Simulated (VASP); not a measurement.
Geometry relaxation, with input and output: C (part 1 of 2)

The run: geometry relaxation of C (P6₃/mmc, 4 atoms in the cell). Method and program: Kohn-Sham DFT of a periodic cell, PBE, VASP PAW PBE potentials, recommended, no spin polarisation (VASP 6.6.1).

The structure derives from an entry of the Crystallography Open Database. It belongs to a series of runs on one base structure; here: volume × 0.800.

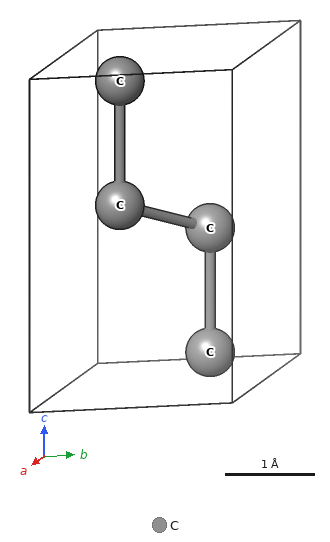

Fig. 1: The starting structure (ball-and-stick view of the cell of the calculation, seen slightly off an axis). Near neighbours in the crystal (not all of them lie inside the picture): C has 4 C at 1.43 to 1.45 Å.

### INCAR
```
SYSTEM = C
PREC = Accurate
ENCUT = 600
EDIFF = 1E-6
ISMEAR = 0
SIGMA = 0.05
LREAL = .False.
LASPH = .True.
NELM = 80
ALGO = Fast
ISIF = 4
LWAVE = .False.
LCHARG = .False.
GGA = PE
IBRION = 2
NSW = 60
EDIFFG = -0.01
```

### KPOINTS
```
regular mesh
0
Gamma
  18 18 10
  0 0 0
```

### POSCAR
```
C
1.0
    2.3300841409      0.0000000000      0.0000000000
   -1.1650420704      2.0179120590      0.0000000000
    0.0000000000      0.0000000000      3.8855126431
C
4
Direct
    0.3333333333      0.6666666667      0.0633976525
    0.6666666667      0.3333333333      0.5633976525
    0.3333333333      0.6666666667      0.4366023475
    0.6666666667      0.3333333333      0.9366023475
```

Hardware: 1 thread of Intel Xeon (Sapphire Rapids), 64 GiB of memory available, shared host.

Launch command:
```bash
cat potpaw_PBE.64/C/POTCAR > POTCAR
mpirun -np 1 vasp_std > vasp.out
```

### OSZICAR
```
N       E                     dE             d eps       ncg     rms          rms(c)
DAV:   1     0.417909219979E+02    0.41791E+02   -0.99383E+03  5332   0.149E+03
DAV:   2    -0.343551883945E+02   -0.76146E+02   -0.70085E+02  7684   0.248E+02
DAV:   3    -0.367865529613E+02   -0.24314E+01   -0.24141E+01  6900   0.402E+01
DAV:   4    -0.368017708981E+02   -0.15218E-01   -0.15210E-01  6348   0.372E+00
DAV:   5    -0.368019583738E+02   -0.18748E-03   -0.18745E-03  6868   0.354E-01    0.103E+01
RMM:   6    -0.350733123736E+02    0.17286E+01   -0.10209E+00  5328   0.884E+00    0.613E+00
RMM:   7    -0.344955439168E+02    0.57777E+00   -0.15316E+00  5328   0.114E+01    0.154E+00
RMM:   8    -0.345055902983E+02   -0.10046E-01   -0.83232E-02  5328   0.323E+00    0.231E-01
RMM:   9    -0.345064860253E+02   -0.89573E-03   -0.14918E-02  5346   0.119E+00    0.118E-01
RMM:  10    -0.345065881268E+02   -0.10210E-03   -0.21312E-03  5332   0.442E-01    0.605E-02
RMM:  11    -0.345065972179E+02   -0.90911E-05   -0.44318E-04  5365   0.180E-01    0.434E-03
RMM:  12    -0.345066043537E+02   -0.71358E-05   -0.67991E-05  5347   0.726E-02    0.661E-03
RMM:  13    -0.345066038792E+02    0.47450E-06   -0.15654E-05  4943   0.302E-02    0.180E-02
RMM:  14    -0.345066076701E+02   -0.37909E-05   -0.44987E-06  4165   0.194E-02    0.250E-03
RMM:  15    -0.345066080727E+02   -0.40253E-06   -0.92559E-07  3664   0.666E-03
   1 F= -.34506608E+02 E0= -.34506608E+02  d E =-.345066E+02
       N       E                     dE             d eps       ncg     rms          rms(c)
DAV:   1    -0.345051583411E+02    0.14493E-02   -0.11139E-01  6172   0.326E+00    0.543E-02
RMM:   2    -0.345051970916E+02   -0.38751E-04   -0.70300E-04  5328   0.271E-01    0.342E-02
RMM:   3    -0.345051875250E+02    0.95666E-05   -0.98084E-05  5331   0.972E-02    0.449E-03
RMM:   4    -0.345051884978E+02   -0.97276E-06   -0.12463E-05  5120   0.316E-02    0.300E-03
RMM:   5    -0.345051886824E+02   -0.18457E-06   -0.22957E-06  3857   0.126E-02
   2 F= -.34505189E+02 E0= -.34505189E+02  d E =0.141939E-02
       N       E                     dE             d eps       ncg     rms          rms(c)
DAV:   1    -0.345067172220E+02   -0.15287E-02   -0.66722E-02  5832   0.252E+00    0.418E-02
RMM:   2    -0.345067412918E+02   -0.24070E-04   -0.41934E-04  5328   0.210E-01    0.263E-02
RMM:   3    -0.345067362651E+02    0.50267E-05   -0.57721E-05  5331   0.749E-02    0.340E-03
RMM:   4    -0.345067367652E+02   -0.50003E-06   -0.71827E-06  4784   0.242E-02
   3 F= -.34506737E+02 E0= -.34506737E+02  d E =-.128692E-03
       N       E                     dE             d eps       ncg     rms          rms(c)
DAV:   1    -0.345067652231E+02   -0.28958E-04   -0.47589E-03  6488   0.689E-01    0.491E-02
RMM:   2    -0.345067175876E+02    0.47635E-04   -0.11330E-04  5328   0.109E-01    0.278E-02
RMM:   3    -0.345066938050E+02    0.23783E-04   -0.54899E-05  5328   0.659E-02    0.242E-03
RMM:   4    -0.345066939669E+02   -0.16191E-06   -0.24855E-06  3819   0.178E-02
   4 F= -.34506694E+02 E0= -.34506694E+02  d E =0.427983E-04
       N       E                     dE             d eps       ncg     rms          rms(c)
DAV:   1    -0.345067869440E+02   -0.93139E-04   -0.19646E-03  6072   0.442E-01    0.315E-02
RMM:   2    -0.345067672613E+02    0.19683E-04   -0.44390E-05  5328   0.685E-02    0.179E-02
RMM:   3    -0.345067575355E+02    0.97258E-05   -0.22107E-05  5328   0.418E-02    0.156E-03
RMM:   4    -0.345067575952E+02   -0.59721E-07   -0.96937E-07  3459   0.112E-02
   5 F= -.34506758E+02 E0= -.34506758E+02  d E =-.208301E-04
```

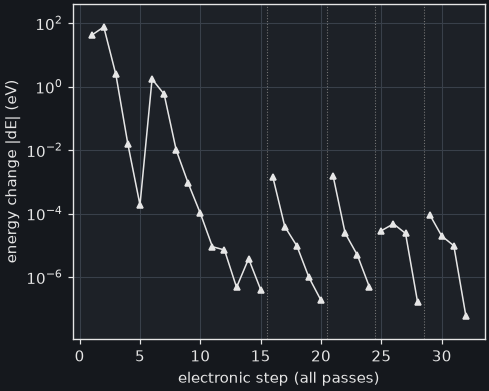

Fig. 2: Convergence of the self-consistent field: energy change |dE| against the electronic step. Each stretch between dotted lines is the SCF of one geometry step of a relaxation. The 5 ionic steps take 4 to 15 electronic steps each. The density is held fixed in the first few steps, and dE rises again when its update begins.

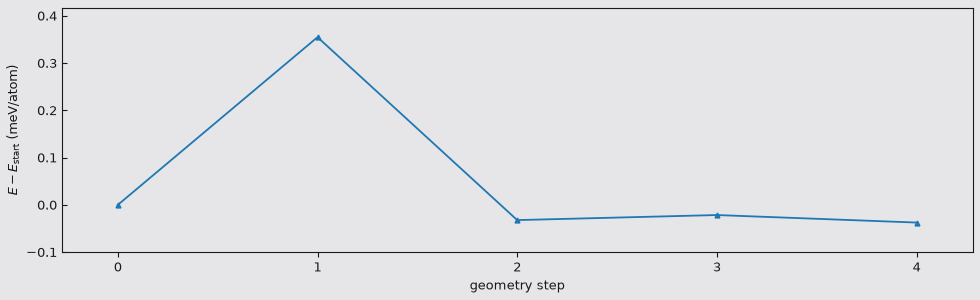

Fig. 3: Progress of the relaxation, step by step (steps are counted from 0). After 4 geometry steps the energy has fallen by next to nothing (0.0 meV per atom). The largest force component goes from 0.073 to 0.00011 eV/Å. The atoms keep their places relative to the cell (all moves are under 0.005 Å). The space group stays P6_3/mmc (No. 194). (Atoms are counted from 1 in the order of the input.)

### Parts of OUTCAR
```
SYSTEM = C
   PREC = Accurate
   ENCUT = 600
   EDIFF = 1E-6
   ISMEAR = 0
   LREAL = .False.
   LASPH = .True.
   NELM = 80
   ISIF = 4
   GGA = PE
   IBRION = 2
   NSW = 60
   EDIFFG = -0.01

 ion  position               nearest neighbor table
   1  0.333  0.667  0.063-   4 1.43   4 1.43   4 1.43   3 1.45
   2  0.667  0.333  0.563-   3 1.43   3 1.43   3 1.43   4 1.45
   3  0.333  0.667  0.437-   2 1.43   2 1.43   2 1.43   1 1.45
   4  0.667  0.333  0.937-   1 1.43   1 1.43   1 1.43   2 1.45

  LATTYP: Found a hexagonal cell.
 ALAT       =     2.3300841409
 C/A-ratio  =     1.6675417745

  Lattice vectors:

 A1 = (   2.3300841409,   0.0000000000,   0.0000000000)
 A2 = (  -1.1650420704,   2.0179120590,   0.0000000000)
 A3 = (   0.0000000000,   0.0000000000,   3.8855126431)

Analysis of symmetry for initial positions (statically):
=====================================================================
 Subroutine PRICEL returns:
 Original cell was already a primitive cell.

 Routine SETGRP: Setting up the symmetry group for a
 hexagonal supercell.

 Subroutine GETGRP returns: Found 24 space group operations
 (whereof 12 operations were pure point group operations)
 out of a pool of 24 trial point group operations.

The static configuration has the point symmetry D_3d.
 The point group associated with its full space group is D_6h.

Analysis of symmetry for dynamics (positions and initial velocities):
=====================================================================
 Subroutine PRICEL returns:
 Original cell was already a primitive cell.

 Routine SETGRP: Setting up the symmetry group for a
 hexagonal supercell.

 Subroutine GETGRP returns: Found 24 space group operations
 (whereof 12 operations were pure point group operations)
 out of a pool of 24 trial point group operations.

The dynamic configuration has the point symmetry D_3d.
 The point group associated with its full space group is D_6h.

 Subroutine INISYM returns: Found 24 space group operations
 (whereof 12 operations are pure point group operations),
 and found     1 'primitive' translations

----------------------------------------------------------------------------------------

                                     Primitive cell

  volume of cell :      18.2693

  direct lattice vectors                    reciprocal lattice vectors
     2.330084141  0.000000000  0.000000000     0.429169051  0.247780867  0.000000000
    -1.165042070  2.017912059  0.000000000     0.000000000  0.495561734  0.000000000
     0.000000000  0.000000000  3.885512643     0.000000000  0.000000000  0.257366297

  length of vectors
     2.330084141  2.330084141  3.885512643     0.495561734  0.495561734  0.257366297

  position of ions in fractional coordinates (direct lattice)
     0.333333333  0.666666667  0.063397653
     0.666666667  0.333333333  0.563397653
     0.333333333  0.666666667  0.436602347
     0.666666667  0.333333333  0.936602347

  ion indices of the primitive-cell ions
   primitive index   ion index
                 1           1
                 2           2
                 3           3
                 4           4

----------------------------------------------------------------------------------------

 KPOINTS: regular mesh

Automatic generation of k-mesh.
 Grid dimensions read from file:
 generate k-points for:   18   18   10

 Generating k-lattice:

  Cartesian coordinates                     Fractional coordinates (reciprocal lattice)
     0.023842725  0.013765604  0.000000000     0.055555556  0.000000000  0.000000000
     0.000000000  0.027531207  0.000000000     0.000000000  0.055555556  0.000000000
     0.000000000  0.000000000  0.025736630     0.000000000  0.000000000  0.100000000

  Length of vectors
     0.027531207  0.027531207  0.025736630

  Shift w.r.t. Gamma in fractional coordinates (k-lattice)
     0.000000000  0.000000000  0.000000000

 Subroutine IBZKPT returns following result:
 ===========================================

 Found    222 irreducible k-points:

 Following reciprocal coordinates:
            Coordinates               Weight
  0.000000  0.000000  0.000000      1.000000
  0.055556 -0.000000  0.000000      6.000000
  0.111111 -0.000000  0.000000      6.000000
  0.166667 -0.000000  0.000000      6.000000
  0.222222 -0.000000  0.000000      6.000000
  0.277778 -0.000000  0.000000      6.000000
  0.333333 -0.000000  0.000000      6.000000
  0.388889 -0.000000  0.000000      6.000000
  0.444444 -0.000000  0.000000      6.000000
  0.500000 -0.000000  0.000000      3.000000
  0.055556  0.055556  0.000000      6.000000
  0.111111  0.055556  0.000000     12.000000
  0.166667  0.055556  0.000000     12.000000
  0.222222  0.055556  0.000000     12.000000
  0.277778  0.055556  0.000000     12.000000
  0.333333  0.055556  0.000000     12.000000
  0.388889  0.055556  0.000000     12.000000
  0.444444  0.055556  0.000000     12.000000
  0.111111  0.111111  0.000000      6.000000
  0.166667  0.111111  0.000000     12.000000
  0.222222  0.111111  0.000000     12.000000
  0.277778  0.111111  0.000000     12.000000
  0.333333  0.111111  0.000000     12.000000
  0.388889  0.111111  0.000000     12.000000
 [... further k-points ...]
   k-points           NKPTS =    222   k-points in BZ     NKDIM =    222   number of bands    NBANDS=     12
   number of dos      NEDOS =    301   number of ions     NIONS =      4
   total plane-waves  NPLWV =  12800
   dimension x,y,z NGX =    20 NGY =   20 NGZ =   32
   dimension x,y,z NGXF=    40 NGYF=   40 NGZF=   64
   ions per type =               4
   NGX,Y,Z   is equivalent  to a cutoff of  14.27, 14.27, 13.69 a.u.
   NGXF,Y,Z  is equivalent  to a cutoff of  28.54, 28.54, 27.38 a.u.
 SYSTEM =  C
   PREC   = accura    normal or accurate (medium, high low for compatibility)
   ISTART =      0    job   : 0-new  1-cont  2-samecut
   ICHARG =      2    charge: 1-file 2-atom 10-const
   ISPIN  =      1    spin polarized calculation?
   LNONCOLLINEAR =      F non collinear calculations
   LSORBIT =      F    spin-orbit coupling
   LASPH  =      T    aspherical Exc in radial PAW
   ENCUT  =  600.0 eV  44.10 Ry    6.64 a.u.   4.65  4.65  7.76*2*pi/ulx,y,z
   NELM   =     80;   NELMIN=  2; NELMDL= -5     # of ELM steps
   EDIFF  = 0.1E-05   stopping-criterion for ELM
   LREAL  =      F    real-space projection
   EDIFFG = -.1E-01   stopping-criterion for IOM
   NSW    =     60    number of steps for IOM
   IBRION =      2    ionic relax: 0-MD 1-quasi-New 2-CG
   NFREE  =      1    steps in history (QN), initial steepest desc. (CG)
   ISIF   =      4    stress and relaxation
   ISYM   =      2    0-nonsym 1-usesym 2-fastsym
   POTIM  = 0.5000    time-step for ionic-motion
   TEBEG  =    0.0;   TEEND  =   0.0 temperature during run
   PSTRESS=    0.0 pullay stress
   NELECT =      16.0000    total number of electrons
   NUPDOWN=      -1.0000    fix difference up-down
   EMIN   =  10.00;   EMAX   =-10.00  energy-range for DOS
   EFERMI =   0.00;   METHOD = LEGACY
   ISMEAR =     0;   SIGMA  =   0.05  broadening in eV -4-tet -1-fermi 0-gaus
   EFERMI_NEDOS =   21; number of points for ismear=-14 and -15
   IALGO  =     68    algorithm
   IMIX   =      4    mixing-type and parameters
     AMIX     =   0.40;   BMIX     =  1.00
     AMIX_MAG =   1.60;   BMIX_MAG =  1.00
  volume/ion in A,a.u.               =       4.57        30.82
  Fermi-wavevector in a.u.,A,eV,Ry     =   1.566297  2.959872 33.378984  2.453286
  Thomas-Fermi vector in A             =   2.668646
   LORBIT       =      0    0 simple, 1 ext, 2 COOP (PROOUT), +10 PAW based schemes
   GGA     = PE    functional components
   LHFCALC =     F    Hartree Fock is set to
   AEXX    =    0.0000 exact exchange contribution
   IVDW    =     0    specifies the selected vdW correction
   LEPSILON=     F    determine dielectric tensor
   LRPA    =     F    only Hartree local field effects (RPA)
 conjugate gradient relaxation of ions
 non-spin polarized calculation
 RMM-DIIS sequential band-by-band and
 Gauss-broadening in eV      SIGMA  =   0.05
  energy-cutoff  :      600.00
  volume of cell :       18.27
 maximum number of plane-waves:       628
 NGX is ok and might be reduce to    20
   NGX =  9   NGY =  9   NGZ = 15

--------------------------------------- Ionic step        1  -------------------------------------------

 number of electron      16.0000001 magnetization

 Free energy of the ion-electron system (eV)
  ---------------------------------------------------
  ext. energy  EPLUGINS =         0.00000000
  ---------------------------------------------------
  free energy    TOTEN  =       -34.50660807 eV

  energy without entropy =      -34.50660807  energy(sigma->0) =      -34.50660807

------------------------ aborting loop because EDIFF is reached ----------------------------------------

  FORCE on cell =-STRESS in cart. coord.  units (eV):
  Direction    XX          YY          ZZ          XY          YZ          ZX
  --------------------------------------------------------------------------------------
  -------------------------------------------------------------------------------------
  Total       16.5766736     16.5766736     16.7061872      0.0000000      0.0000000      0.0000000
  in kB     1453.7368643   1453.7368643   1465.0949072      0.0000000      0.0000000      0.0000000
  external PRESSURE =    1457.5228786 kB  Pullay stress =       0.0000000 kB

 VOLUME and BASIS-vectors are now :
 -----------------------------------------------------------------------------
  energy-cutoff  :      600.00
  volume of cell :       18.27
      direct lattice vectors                 reciprocal lattice vectors
     2.330084141  0.000000000  0.000000000     0.429169051  0.247780867  0.000000000
    -1.165042070  2.017912059  0.000000000     0.000000000  0.495561734  0.000000000
     0.000000000  0.000000000  3.885512643     0.000000000  0.000000000  0.257366297

 POSITION                                       TOTAL-FORCE (eV/Angst)
```

The PBE cell relaxation behind this (4 atoms in its input) took 82 s (wall time) on one MPI rank of Intel Xeon Platinum 8488C (Sapphire Rapids). The machine was shared with other jobs, which can slow a run.
